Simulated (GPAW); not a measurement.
# Optical response of Cu3Au (Auricupride), part 2 of 2

Aim: the dielectric function of Cu3Au (Auricupride), and the optical constants that follow from it.

GPAW 26.7.0; DFT, PBE, plane-wave PAW (GPAW data sets), scalar-relativistic, RPA, optical limit.

So far. Step 2 (Ground state): There are states at the Fermi level within the smearing, so the occupations stay smeared and the carriers get a Drude term.

### 4. Dielectric function, RPA

Local fields let the induced charge screen the field inside the cell, which as a rule lowers ε, most along directions where the density is uneven.

This step: DFT, PBE, plane-wave PAW (GPAW data sets), scalar-relativistic, RPA, optical limit (GPAW 26.7.0).

df.py

```python
from gpaw.response.df import DielectricFunction

df = DielectricFunction('full.gpw', frequencies={'type': 'nonlinear', 'domega0': 0.03, 'omega2': 8},
                        ecut=50,
                        eta=0.15,
                        nbands=62,
                        rate=0.05,
                        txt='df.txt')
for direction in ['x']:
    df.get_dielectric_function(xc='RPA', direction=direction, filename=f'df_{direction}.csv')
```

On the command line:

```sh
$ OMP_NUM_THREADS=1 python df.py
```

Numbers of over 12 decimals in the logs are rounded to 6 here.

Output:

```text
Using integrator: PointIntegrator
NonLinearFrequencyDescriptor(from 0.000 to 54.791 eV, 477 points)
Nonperiodic BCs:  [False False False]
Using integrator: PointIntegrator
NonLinearFrequencyDescriptor(from 0.000 to 54.791 eV, 477 points)
Nonperiodic BCs:  [False False False]
Using integrator: PointIntegrator

Calculating chi0 body with:
    Ground state adapter containing:
    Number of spins: 1
    Number of kpoints: 1728
    Number of irreducible kpoints: 84
    Number of completely occupied states: 20
    Number of partially occupied states: 24

    Linear response parametrization:
    q_c: [0.0, 0.0, 0.0]
    Number of frequency points: 477
    Planewave cutoff: 50.0
    Number of bands: 62
    Number of planewaves: 33
    Broadening (eta): 0.15

Integrating chi0 body.

Symmetries of q_c:
    Direct symmetries (Uq -> q): 48
    Indirect symmetries (TUq -> q): 0
In total 48 allowed symmetries.

84 groups of equivalent kpoints. 95.138889% reduction.

Integral kind: spectral function

Calculating chi0 optical extensions with:
    Ground state adapter containing:
    Number of spins: 1
    Number of kpoints: 1728
    Number of irreducible kpoints: 84
    Number of completely occupied states: 20
    Number of partially occupied states: 24

    Linear response parametrization:
    Number of frequency points: 477
    Planewave cutoff: 50.0
    Number of bands: 62
    Number of planewaves: 33
    Broadening (eta): 0.15
Integrating chi0 head and wings.

Symmetries of q_c:
    Direct symmetries (Uq -> q): 48
    Indirect symmetries (TUq -> q): 0
In total 48 allowed symmetries.

84 groups of equivalent kpoints. 95.138889% reduction.

Integral kind: spectral function wings

Calculating drude chi0 with:
    Number of frequency points:477
    Plasma frequency decay rate: 0.05 eV

    Ground state adapter containing:
    Number of spins: 1
    Number of kpoints: 1728
    Number of irreducible kpoints: 84
    Number of completely occupied states: 20
    Number of partially occupied states: 24

Symmetries of q_c:
    Direct symmetries (Uq -> q): 48
    Indirect symmetries (TUq -> q): 0
In total 48 allowed symmetries.

84 groups of equivalent kpoints. 95.138889% reduction.

Integral kind: intraband
Plasma frequency:
[[6.07+0.j 0.  +0.j 0.  +0.j]
 [0.  +0.j 6.07+0.j 0.  +0.j]
 [0.  +0.j 0.  +0.j 6.07+0.j]]
```

Wall time 21 s (1 thread of Arm Neoverse V2, shared host); peak memory 0.28 GiB.

Sum at mesh points, not converged in k. Im ε, E ∥ x against photon energy; read off at these points:

```csv
photon energy (eV),"Im ε, E ∥ x"
1,20.1
2,7.95
3,7.57
4,6.35
5,4.52
6,3.73
7,3.42
8,2.62
9,2.26
10,2.03
11,1.64
12,1.68
13,1.67
```

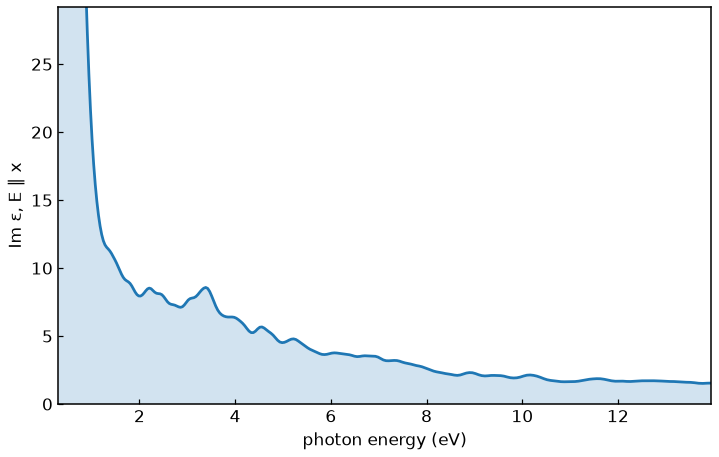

Im ε, E ∥ x, plotted against photon energy. Below 1 eV the curve runs off the scale.

Values under 1 per cm are given as 1; sum at mesh points, not converged in k. Table of absorption coefficient, E ∥ x by photon energy:

| photon energy (eV) | absorption coefficient, E ∥ x (1/cm) |
| --- | --- |
| 1.01 | 8.2e5 |
| 1.99 | 7.0e5 |
| 3.02 | 7.0e5 |
| 3.98 | 8.8e5 |
| 4.98 | 9.1e5 |
| 6.02 | 9.4e5 |
| 6.99 | 1.1e6 |
| 8.03 | 1.1e6 |
| 9.02 | 1.1e6 |
| 10.03 | 1.0e6 |
| 11.03 | 9.9e5 |
| 12.02 | 1.1e6 |
| 13.00 | 1.2e6 |

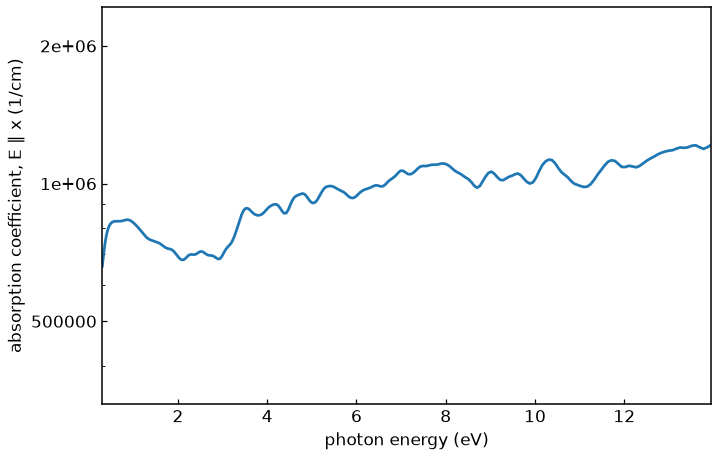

Absorption coefficient, E ∥ x against photon energy.

Sum at mesh points, not converged in k. Table of loss function −Im 1/ε at q → 0, E ∥ x by energy loss; read off at these points:

```
energy loss (eV)  loss function −Im 1/ε at q → 0, E ∥ x
             1.0                                0.00446
             2.0                                 0.0469
             3.0                                  0.119
             4.0                                  0.135
             5.0                                  0.196
             6.0                                  0.253
             7.0                                  0.271
             8.0                                  0.340
             9.0                                  0.429
             9.8                                  0.518
            10.0                                  0.493
            11.0                                  0.609
            12.0                                  0.594
            13.0                                  0.598
```

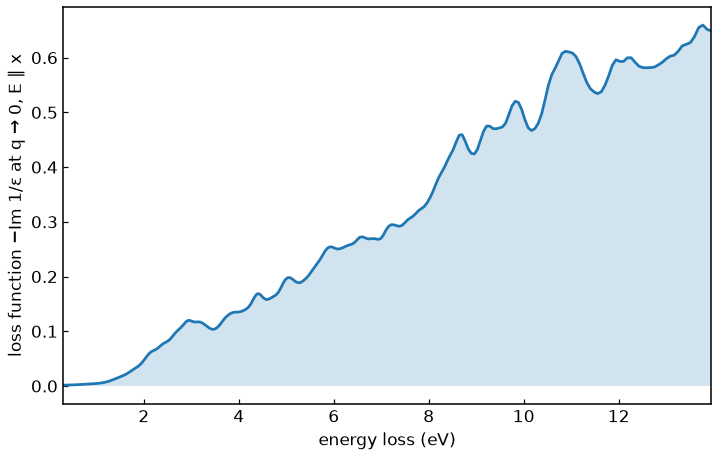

Loss function −Im 1/ε at q → 0, E ∥ x, plotted against energy loss.

Sum at mesh points, not converged in k. Reflectivity at normal incidence, E ∥ x against photon energy; read off at these points:

| photon energy (eV) | reflectivity at normal incidence, E ∥ x (%) |
| --- | --- |
| 1 | 93.0 |
| 2 | 71.5 |
| 3 | 46.3 |
| 4 | 45.8 |
| 5 | 39.4 |
| 6 | 33.5 |
| 7 | 33.4 |
| 8 | 32.5 |
| 9 | 25.8 |
| 10 | 20.2 |
| 11 | 17.7 |
| 12 | 17.6 |
| 13 | 17.8 |

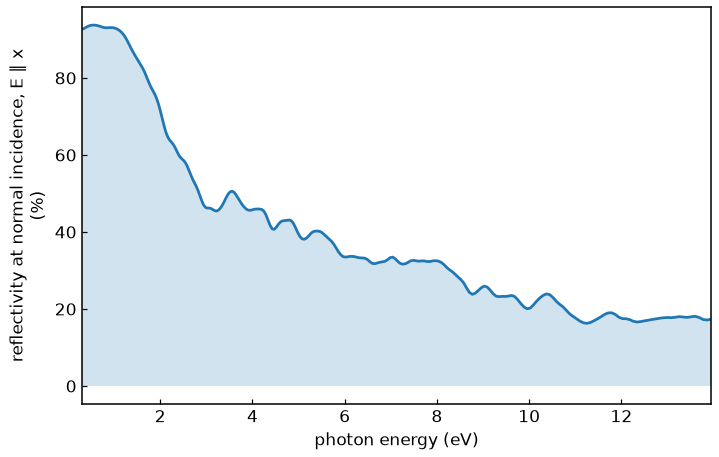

Reflectivity at normal incidence, E ∥ x, plotted against photon energy.

Sum at mesh points, not converged in k. The Im ε, E ∥ x by photon energy; read off at these points:

| photon energy (eV) | without local fields | with local fields |
| --- | --- | --- |
| 1 | 20.1 | 20.1 |
| 2 | 7.96 | 7.95 |
| 3 | 7.55 | 7.57 |
| 4 | 6.28 | 6.35 |
| 5 | 4.57 | 4.52 |
| 6 | 3.80 | 3.73 |
| 7 | 3.48 | 3.42 |
| 8 | 2.63 | 2.62 |
| 9 | 2.32 | 2.26 |
| 10 | 2.09 | 2.03 |
| 11 | 1.67 | 1.64 |
| 12 | 1.74 | 1.68 |
| 13 | 1.74 | 1.67 |

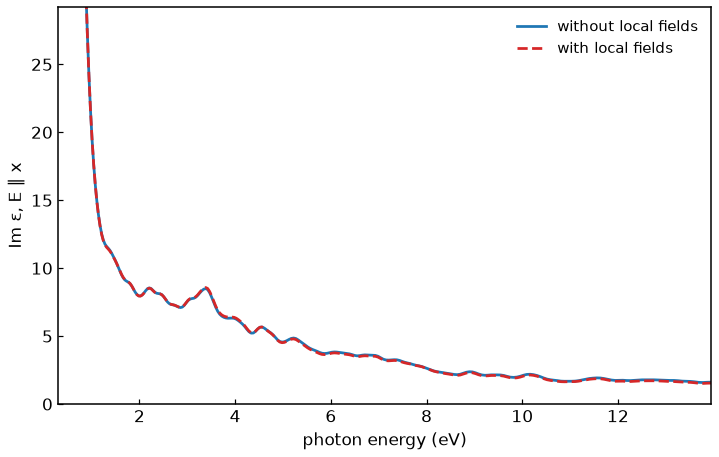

Im ε, E ∥ x, plotted against photon energy. Below 1 eV the curve runs off the scale.

From ε follow the optical constants at some laser and lamp lines:

| wavelength (nm) | n | k | R (%) | 1/α |
| --- | --- | --- | --- | --- |
| 1550 | 1.98 | 10.257 | 93.0 | 12 nm |
| 633 | 1.14 | 3.530 | 73.3 | 14 nm |
| 532 | 1.38 | 2.962 | 61.7 | 14 nm |
| 450 | 1.45 | 2.491 | 52.4 | 14 nm |
| 308 | 1.45 | 2.171 | 45.8 | 11 nm |
| 248 | 1.26 | 1.794 | 39.5 | 11 nm |
| 193 | 1.18 | 1.521 | 33.2 | 10 nm |

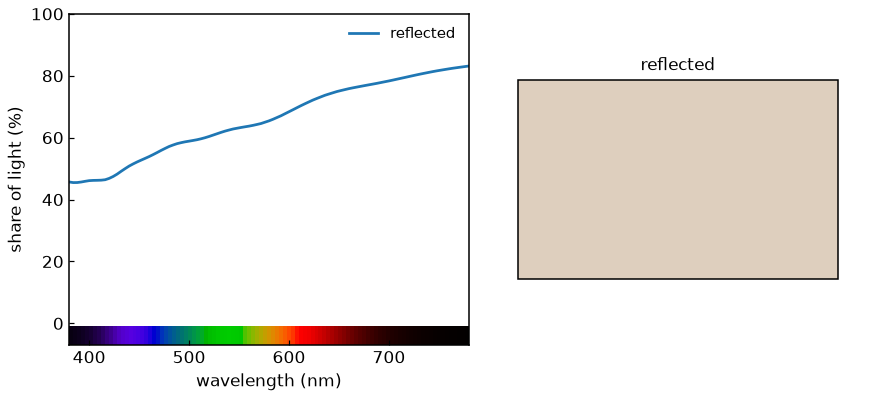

Light reflected across the visible range, with the colour that it makes of daylight (sRGB).

A polished face would reflect 64 % of daylight and look faintly yellow (CIE x = 0.336, y = 0.349 under D65).

### 5. What came out

At this level (PBE, RPA) Cu3Au is a metal. The mesh is too coarse to trust the carriers' weight, the reflectivity or the colour to better than tens of per cent. A polished face would reflect 64 % of daylight and look faintly yellow (CIE x = 0.336, y = 0.349 under D65). The carriers' damping of 0.05 eV is typed, not computed; it shapes the response at the lowest energies. Spin-orbit coupling is left out although heavy atoms are present. In this version of GPAW the matrix elements of the optical limit are incomplete, which can lower ε − 1 by up to a tenth where first-row anions or d states rule, and shift it by more in d metals. GPAW's carrier term has the form −ωp²/(ω + i·rate)², which damps like twice the rate and fails at low energy, so the curves leave the lowest energies out. The sum runs over mesh points 0.14 Å⁻¹ apart with no interpolation, so peaks are partly noise of the mesh, and the Drude plasma energy, a sum over the Fermi surface, isn't converged.

[Machine, clock and banner lines and Python warnings are left out of the logs.]

[Logs are printed without paths, hosts, clocks, repeated set-up lines and the standing remarks that a program may print on its own settings, such as how far it seeks lower states.]

[Hosts, paths, dates, database ids (printed as entryN), source tags and the programs' standing remarks are cut or masked in the printed files.]
